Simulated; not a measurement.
# How the atoms sit in Sr₂Cu₃O₅

Sr₂Cu₃O₅, orthorhombic, space group Cmmm (No. 65), a = 3.911 Å, b = 19.362 Å and c = 3.474 Å. The picture shows the structure after relaxing cell and atoms with r²SCAN.

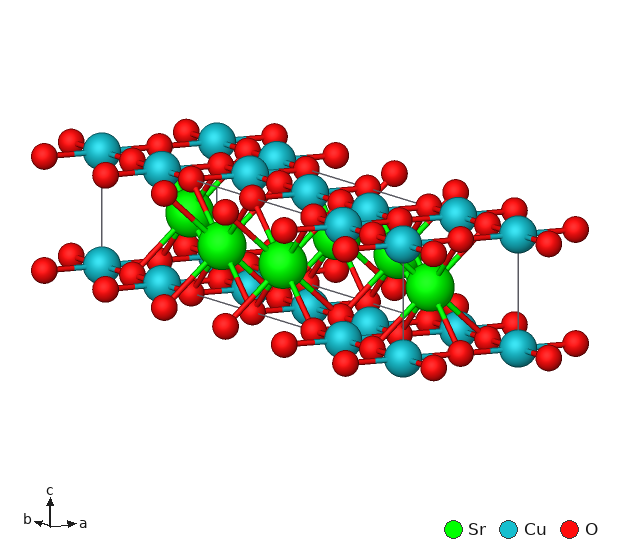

Atoms beyond the cell are drawn where they complete the neighbours of those inside.

Each Sr has eight O neighbours, 2.62–2.63 Å away. Around each Cu lie four O, in a flat square, 1.89–1.97 Å away. The bonds link all atoms into one three-dimensional net.

With 2 formula units in a cell of 263.1 Å³ the density is 5.63 g/cm³. Whether Sr₂Cu₃O₅ takes this structure at room conditions isn't tested here.

Cost of the run (cell relaxation, r2SCAN, spin-polarised, Sr2Cu3O5, 10 atoms, k-mesh 10×10×11, cutoff 500 eV): 17 min of wall time on 4 threads of Arm Neoverse V1, shared host.
